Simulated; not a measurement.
# Geometry relaxation, with input and output: SnAu (part 1 of 2)

SnAu (4 atoms in the cell), computed with DFT r2SCAN, scalar-relativistic, plane waves, PAW, no spin polarisation.

The structure was made by swapping elements on the sites of another compound; it need not be a known phase. It belongs to a series of runs on one base structure; here: Pt -> Au, Sb -> Sn on all its sites, cell and atoms relaxed. Figures and captions count atoms from 1; the log counts them from 0 in places.

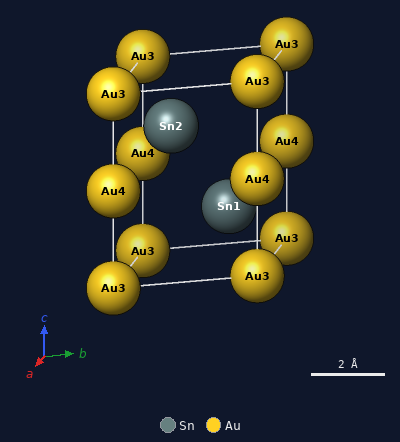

Figure 1. The starting structure (spheres-only view of the cell of the calculation, seen slightly off an axis; atoms are numbered from 1 in the order of the input). An atom can appear more than once, as a periodic image.

The input:
```yaml
crystal:
  lattice:
    - [4.1820371072, 0.0, 0.0]
    - [-2.0910185536, 3.6217503744, 0.0]
    - [0.0, 0.0, 5.5193592871]
  atoms:
    - { symbol: Sn, position: [0.3333333333, 0.6666666667, 0.25] }
    - { symbol: Sn, position: [0.6666666667, 0.3333333333, 0.75] }
    - { symbol: Au, position: [0.0, 0.0, 0.0] }
    - { symbol: Au, position: [0.0, 0.0, 0.5] }
basis:
  ecutwfc: 500
kpoints:
  mp_grid: { grid: [6, 6, 4] }
hamiltonian:
  xc: r2scan
scf:
  occupations: { method: gaussian, width: 0.1 }
output:
  forces: true
  stress: true
  eigenvalues: true
relax:
  adjacent_minimum: "off"
  f_tol: 0.05
  max_steps: 60
  cell: { stress_tol: 0.5 }
```

Hardware: 1 thread of Intel Xeon (Granite Rapids), 192 GiB of memory available, shared host.

Run as:
```bash
dft run input.yaml --threads 1 --pin off --max-ram 2560MiB --backend cpu --events-out ev --progress --plain --runs-dir out
```

The program's output:
```
Engine: dft, x86_64-unknown-linux-gnu
Pseudopotentials: kind: paw
Pseudopotential: Sn, paw, valence charge 14, recommended cutoff 500 eV (meta_gga), Sn.paw
Pseudopotential: Au, paw, valence charge 19, recommended cutoff 500 eV (meta_gga), Au.paw
Functional definition: r2SCAN
  parameter k0 = 0.174
  parameter k1 = 0.065
  parameter a1 = 4.9479
  exchange = r2scan_x(k0 = k0, k1 = k1, a1 = a1)
  correlation = r2scan_c
Crystal: 4 atoms, lattice volume = 83.598 Å³
Basis set: ecut = 500 eV, 2163 PW (Γ), exchange–correlation on 128×128×180 points (64 copies of the dense FFT grid, shifted against one another)
Bands: 40, of which v1, the nominal top of the filled ones, is band 33 counted from 1 (32 counted from 0)
Symmetry: 24 space group operations
Space group: P63/mmc (ITA 194), of the structure as read, at distance tolerance 4.4e-5 Å
k-points: 21 of 144
Non-local potential: Sn, projectors of the file, l = 0: 2, l = 1: 2, l = 2: 2, l = 3: 2
Non-local potential: Au, projectors of the file, l = 0: 3, l = 1: 2, l = 2: 2, l = 3: 1
PAW form: soft (Blöchl's): semilocal exchange-correlation on the pseudo side does not see the compensation charge
PAW frozen core: Sn, regenerated for the run's functional (the file was generated under x = pbe(κ = 0.804, μ = 0.2195149727645171), c = pbe(β = 0.06672455060314922))
PAW frozen core: Au, regenerated for the run's functional (the file was generated under x = pbe(κ = 0.804, μ = 0.2195149727645171), c = pbe(β = 0.06672455060314922))
PAW one-centre angular grid: Sn, 590 points (default); XC on 249 of its mesh's 2787 points in the sphere
PAW one-centre angular grid: Au, 590 points (default); XC on 160 Gauss nodes
Initial density: superposition of atomic densities (neutral atoms: chi_scale 0, normalization atom), corrected by the library's trained network
Initial wavefunctions: pseudopotential atomic-orbital guess
Functional: x = r2scan, c = r2scan; τ floored in thin density (d = 2e-4 eV/Å³)
SCF iter   1: F=—  HF=-38404.551442 eV  |F-HF|=—  |Δ(HF+E_count)|=         —  Δρ=9.00e-3  dr2=8.34e-2  dr2_τ=2.82e-2  ethr=1.77e-3  ⟨swp⟩=6.9  Hψ=3428  notcnv=0  defer=4
preconditioner: auto → LDOS  [insulator: Δε(μ)=0.152 eV  Ē_g=16.956 eV  σ=0.100 eV  W_gap=0.65  n_scr=22 (ndim 8)  ℏωp=28.7 eV  f_vac=0.018  D(μ)=0.73/eV (n_scr^D=2)  ε∞_Penn≈3.9  β→1.0]
SCF iter   2: F=—  HF=-38404.603574 eV  |F-HF|=—  |Δ(HF+E_count)|=   5.21e-2  Δρ=1.22e-2  dr2=1.43e-1  dr2_τ=1.84e-2  ethr=1.26e-4  ⟨swp⟩=2.0  Hψ=1802  notcnv=0  defer=46
SCF iter   3: F=—  HF=-38404.565361 eV  |F-HF|=—  |Δ(HF+E_count)|=   3.82e-2  Δρ=7.16e-4  dr2=4.92e-4  dr2_τ=6.21e-5  ethr=1.26e-4  ⟨swp⟩=2.0  Hψ=1544  notcnv=0  defer=46
SCF iter   4: F=—  HF=-38404.565382 eV  |F-HF|=—  |Δ(HF+E_count)|=   2.07e-5  Δρ=2.33e-4  dr2=3.21e-5  dr2_τ=8.83e-7  ethr=7.46e-7  ⟨swp⟩=2.0  Hψ=1553  notcnv=0  defer=45
SCF iter   5: F=—  HF=-38404.565377 eV  |F-HF|=—  |Δ(HF+E_count)|=   4.55e-6  Δρ=5.96e-5  dr2=2.35e-6  dr2_τ=1.14e-7  ethr=4.86e-8  ⟨swp⟩=2.0  Hψ=1310  notcnv=0  defer=45
SCF iter   6: F=—  HF=-38404.565376 eV  |F-HF|=—  |Δ(HF+E_count)|=   6.01e-7  Δρ=1.27e-5  dr2=1.27e-7  dr2_τ=5.94e-9  ethr=3.56e-9  ⟨swp⟩=2.0  Hψ=1299  notcnv=0  defer=45
SCF iter   7: F=-38404.565376 eV  HF=-38404.565376 eV  |F-HF|=5.82e-10  |Δ(HF+E_count)|=   1.77e-8  Δρ=2.47e-6  dr2=3.06e-9  dr2_τ=7.68e-11  ethr=1.52e-10  ⟨swp⟩=9.5  Hψ=3767  notcnv=0
SCF 1 converged in 7 iterations: F = -38404.565376 eV  dr2 = 3.06e-9
  greatest PAW one-centre occupation: 1.003 electrons in one spin orbital (limit 2), on the Au atom at site 3 (counted from 0), in its partial waves of l = 0
relax step   1: F+E_penalty+E_count = -38404.56537644 eV  Δ(F+E_penalty+E_count) = +0.000e0 eV  max|allowed force component| = 1.619e-17 eV/Å  Δτ_max = 0.0000 Å  P = +10.716 GPa  Ω = 83.598 Å³  (7 SCF iters, dr2 threshold 1.00e-7 eV, accepted)
Crystal: 4 atoms, lattice volume = 96.116 Å³
Basis set: ecut = 500 eV, 2415 PW (Γ), exchange–correlation on 128×128×180 points (64 copies of the dense FFT grid, shifted against one another)
Initial density: handed on by an earlier stage of this run
Initial wavefunctions: those handed on with the density
iter 1 solved again at ethr=1.02e-3 eV; its pass at ethr=3.10e-3 eV (dr2=6.74e-1 eV) is discarded
SCF iter   1: F=—  HF=-38403.119322 eV  |F-HF|=—  |Δ(HF+E_count)|=         —  Δρ=2.11e-2  dr2=6.81e-1  dr2_τ=1.22e0  ethr=1.02e-3  ⟨swp⟩=1.4  Hψ=4717  notcnv=0
preconditioner: auto → LDOS  [metal: Δε(μ)=0.025 eV  Ē_g=16.040 eV  σ=0.100 eV  W_gap=0.14  n_scr=22 (ndim 8)  ℏωp=26.8 eV  f_vac=0.038  D(μ)=1.57/eV (n_scr^D=8)  β→1.0]
SCF iter   2: F=—  HF=-38404.935292 eV  |F-HF|=—  |Δ(HF+E_count)|=    1.82e0  Δρ=2.66e-2  dr2=7.11e-1  dr2_τ=1.12e-1  ethr=1.02e-3  ⟨swp⟩=3.0  Hψ=1779  notcnv=0
SCF iter   3: F=—  HF=-38404.769478 eV  |F-HF|=—  |Δ(HF+E_count)|=   1.66e-1  Δρ=6.88e-3  dr2=3.90e-2  dr2_τ=2.05e-3  ethr=1.02e-3  ⟨swp⟩=2.0  Hψ=1373  notcnv=0  defer=43
SCF iter   4: F=—  HF=-38404.762644 eV  |F-HF|=—  |Δ(HF+E_count)|=   6.83e-3  Δρ=7.35e-4  dr2=3.98e-4  dr2_τ=5.44e-5  ethr=5.91e-5  ⟨swp⟩=2.0  Hψ=1504  notcnv=0  defer=43
SCF iter   5: F=—  HF=-38404.762546 eV  |F-HF|=—  |Δ(HF+E_count)|=   9.86e-5  Δρ=9.11e-5  dr2=6.45e-6  dr2_τ=4.49e-7  ethr=6.03e-7  ⟨swp⟩=2.1  Hψ=1371  notcnv=0  defer=43
SCF iter   6: F=—  HF=-38404.762546 eV  |F-HF|=—  |Δ(HF+E_count)|=   2.51e-8  Δρ=2.55e-5  dr2=5.27e-7  dr2_τ=3.80e-8  ethr=6.06e-10  ⟨swp⟩=9.9  Hψ=4274  notcnv=0
SCF iter   7: F=-38404.762546 eV  HF=-38404.762546 eV  |F-HF|=2.47e-8  |Δ(HF+E_count)|=   1.36e-8  Δρ=9.34e-6  dr2=6.10e-8  dr2_τ=3.42e-9  ethr=6.06e-10  ⟨swp⟩=6.0  Hψ=3408  notcnv=0
SCF 2 converged in 7 iterations: F = -38404.762546 eV  dr2 = 6.10e-8
relax step   2: F+E_penalty+E_count = -38404.76254558 eV  Δ(F+E_penalty+E_count) = -1.972e-1 eV  max|allowed force component| = 2.660e-17 eV/Å  Δτ_max = 0.0000 Å  P = -3.477 GPa  Ω = 96.116 Å³  energy of the carried Pulay correction = -2.655e-3 eV  (7 SCF iters, dr2 threshold 4.00e-7 eV, accepted)
Crystal: 4 atoms, lattice volume = 92.727 Å³
Basis set: ecut = 500 eV, 2367 PW (Γ), exchange–correlation on 128×128×180 points (64 copies of the dense FFT grid, shifted against one another)
iter 1 solved again at ethr=5.06e-5 eV; its pass at ethr=3.10e-3 eV (dr2=3.34e-2 eV) is discarded
SCF iter   1: F=—  HF=-38404.709184 eV  |F-HF|=—  |Δ(HF+E_count)|=         —  Δρ=4.67e-3  dr2=3.40e-2  dr2_τ=7.49e-2  ethr=5.06e-5  ⟨swp⟩=1.2  Hψ=3981  notcnv=0
preconditioner: auto → LDOS  [insulator: Δε(μ)=0.106 eV  Ē_g=16.239 eV  σ=0.100 eV  W_gap=0.51  n_scr=22 (ndim 8)  ℏωp=27.3 eV  f_vac=0.025  D(μ)=0.86/eV (n_scr^D=2)  ε∞_Penn≈3.8  β→1.0]
SCF iter   2: F=—  HF=-38404.826143 eV  |F-HF|=—  |Δ(HF+E_count)|=   1.17e-1  Δρ=7.19e-3  dr2=6.13e-2  dr2_τ=7.01e-3  ethr=5.06e-5  ⟨swp⟩=2.0  Hψ=1640  notcnv=0
SCF iter   3: F=—  HF=-38404.811509 eV  |F-HF|=—  |Δ(HF+E_count)|=   1.46e-2  Δρ=2.32e-3  dr2=5.93e-3  dr2_τ=1.48e-4  ethr=5.06e-5  ⟨swp⟩=2.0  Hψ=1240  notcnv=0
SCF iter   4: F=—  HF=-38404.810160 eV  |F-HF|=—  |Δ(HF+E_count)|=   1.35e-3  Δρ=1.22e-4  dr2=1.67e-5  dr2_τ=1.22e-6  ethr=8.99e-6  ⟨swp⟩=2.0  Hψ=1074  notcnv=0
SCF iter   5: F=—  HF=-38404.810150 eV  |F-HF|=—  |Δ(HF+E_count)|=   9.72e-6  Δρ=4.52e-5  dr2=1.29e-6  dr2_τ=2.03e-7  ethr=2.53e-8  ⟨swp⟩=2.1  Hψ=1492  notcnv=0
SCF iter   6: F=-38404.810150 eV  HF=-38404.810150 eV  |F-HF|=6.22e-9  |Δ(HF+E_count)|=   3.90e-7  Δρ=6.72e-6  dr2=2.63e-8  dr2_τ=1.95e-9  ethr=6.06e-10  ⟨swp⟩=8.6  Hψ=3814  notcnv=0
SCF 3 converged in 6 iterations: F = -38404.810150 eV  dr2 = 2.63e-8
relax step   3: F+E_penalty+E_count = -38404.81014974 eV  Δ(F+E_penalty+E_count) = -4.760e-2 eV  max|allowed force component| = 4.510e-17 eV/Å  Δτ_max = 0.0000 Å  P = -0.831 GPa  Ω = 92.727 Å³  energy of the carried Pulay correction = -1.973e-3 eV  (6 SCF iters, dr2 threshold 4.00e-7 eV, accepted)
Crystal: 4 atoms, lattice volume = 91.845 Å³
Basis set: ecut = 500 eV, 2283 PW (Γ), exchange–correlation on 128×128×180 points (64 copies of the dense FFT grid, shifted against one another)
iter 1 solved again at ethr=3.84e-6 eV; its pass at ethr=3.10e-3 eV (dr2=2.54e-3 eV) is discarded
SCF iter   1: F=—  HF=-38404.805162 eV  |F-HF|=—  |Δ(HF+E_count)|=         —  Δρ=1.27e-3  dr2=2.46e-3  dr2_τ=5.40e-3  ethr=3.84e-6  ⟨swp⟩=2.0  Hψ=4070  notcnv=0
preconditioner: auto → LDOS  [insulator: Δε(μ)=0.127 eV  Ē_g=16.290 eV  σ=0.100 eV  W_gap=0.54  n_scr=22 (ndim 8)  ℏωp=27.4 eV  f_vac=0.025  D(μ)=0.75/eV (n_scr^D=2)  ε∞_Penn≈3.8  β→1.0]
SCF iter   2: F=—  HF=-38404.814205 eV  |F-HF|=—  |Δ(HF+E_count)|=   9.04e-3  Δρ=2.18e-3  dr2=5.65e-3  dr2_τ=5.98e-4  ethr=3.72e-6  ⟨swp⟩=2.0  Hψ=1496  notcnv=0  recentre
SCF iter   3: F=—  HF=-38404.812721 eV  |F-HF|=—  |Δ(HF+E_count)|=   1.48e-3  Δρ=1.25e-4  dr2=9.22e-6  dr2_τ=1.44e-6  ethr=3.72e-6  ⟨swp⟩=2.0  Hψ=1480  notcnv=0
SCF iter   4: F=—  HF=-38404.812728 eV  |F-HF|=—  |Δ(HF+E_count)|=   7.04e-6  Δρ=7.06e-5  dr2=5.71e-6  dr2_τ=4.14e-7  ethr=1.40e-8  ⟨swp⟩=2.0  Hψ=1533  notcnv=0
SCF iter   5: F=-38404.812727 eV  HF=-38404.812727 eV  |F-HF|=2.11e-9  |Δ(HF+E_count)|=   1.30e-6  Δρ=3.22e-6  dr2=6.99e-9  dr2_τ=3.99e-10  ethr=6.06e-10  ⟨swp⟩=4.8  Hψ=3600  notcnv=0
SCF 4 converged in 5 iterations: F = -38404.812727 eV  dr2 = 6.99e-9
relax step   4: F+E_penalty+E_count = -38404.81272688 eV  Δ(F+E_penalty+E_count) = -2.577e-3 eV  max|allowed force component| = 3.701e-17 eV/Å  Δτ_max = 0.0000 Å  P = -0.028 GPa  Ω = 91.845 Å³  energy of the carried Pulay correction = -1.791e-3 eV  (5 SCF iters, dr2 threshold 4.00e-7 eV, accepted)
Initial wavefunctions: pseudopotential atomic-orbital guess (no wavefunctions were taken with the density)
iter 1 solved again at ethr=1.41e-7 eV; its pass at ethr=3.10e-3 eV (dr2=9.27e-5 eV) is discarded
SCF iter   1: F=—  HF=-38404.780943 eV  |F-HF|=—  |Δ(HF+E_count)|=         —  Δρ=1.87e-3  dr2=6.42e-5  dr2_τ=3.17e-5  ethr=1.41e-7  ⟨swp⟩=3.2  Hψ=5416  notcnv=0
preconditioner: auto → LDOS  [insulator: Δε(μ)=0.136 eV  Ē_g=16.293 eV  σ=0.100 eV  W_gap=0.58  n_scr=22 (ndim 8)  ℏωp=27.4 eV  f_vac=0.025  D(μ)=0.74/eV (n_scr^D=2)  ε∞_Penn≈3.8  β→1.0]
SCF iter   2: F=—  HF=-38404.815118 eV  |F-HF|=—  |Δ(HF+E_count)|=   3.42e-2  Δρ=8.96e-5  dr2=1.01e-5  dr2_τ=8.04e-7  ethr=9.73e-8  ⟨swp⟩=2.1  Hψ=1360  notcnv=0
SCF iter   3: F=—  HF=-38404.815118 eV  |F-HF|=—  |Δ(HF+E_count)|=   3.56e-7  Δρ=8.87e-5  dr2=9.37e-6  dr2_τ=1.21e-6  ethr=1.54e-8  ⟨swp⟩=2.0  Hψ=1482  notcnv=0
SCF iter   4: F=—  HF=-38404.815118 eV  |F-HF|=—  |Δ(HF+E_count)|=   1.63e-7  Δρ=2.60e-5  dr2=9.78e-7  dr2_τ=2.09e-8  ethr=1.42e-8  ⟨swp⟩=2.0  Hψ=1024  notcnv=0
SCF iter   5: F=—  HF=-38404.815120 eV  |F-HF|=—  |Δ(HF+E_count)|=   1.30e-6  Δρ=7.80e-6  dr2=7.88e-8  dr2_τ=1.04e-9  ethr=1.48e-9  ⟨swp⟩=2.0  Hψ=1037  notcnv=0
SCF iter   6: F=-38404.815120 eV  HF=-38404.815120 eV  |F-HF|=4.00e-10  |Δ(HF+E_count)|=   5.11e-9  Δρ=9.10e-7  dr2=1.13e-9  dr2_τ=2.43e-11  ethr=6.06e-12  ⟨swp⟩=4.3  Hψ=3560  notcnv=0
SCF 5 converged in 6 iterations: F = -38404.815120 eV  dr2 = 1.13e-9
relax step   5: F+E_penalty+E_count = -38404.81511966 eV  Δ(F+E_penalty+E_count) = -2.393e-3 eV  max|allowed force component| = 3.701e-17 eV/Å  Δτ_max = 0.0000 Å  P = -0.005 GPa  Ω = 91.845 Å³  stress off target by 6.01e-3 GPa  SCF on the basis re-selected at this cell (its energy is not comparable with the rows above)  (6 SCF iters)
```

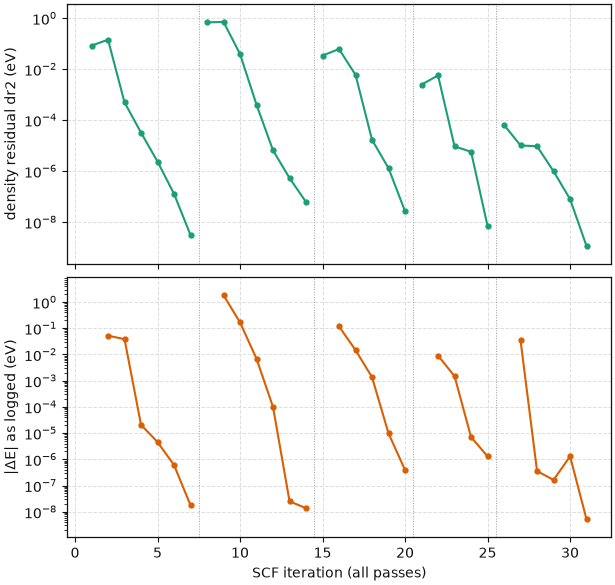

Figure 2. Convergence of the self-consistent field: density residual dr2 and size of the energy change against the SCF iteration. The dotted lines part the SCF passes of the relaxation: geometry steps, rejected trials and re-solves on a re-selected basis. The 5 passes take 5 to 7 iterations each, 31 in all.

Timing: the r2SCAN cell relaxation behind this (4 atoms in its input) took 24 s (wall time) on one thread of Intel Xeon 6975P-C (Granite Rapids). The machine was shared, and the program was a development build.
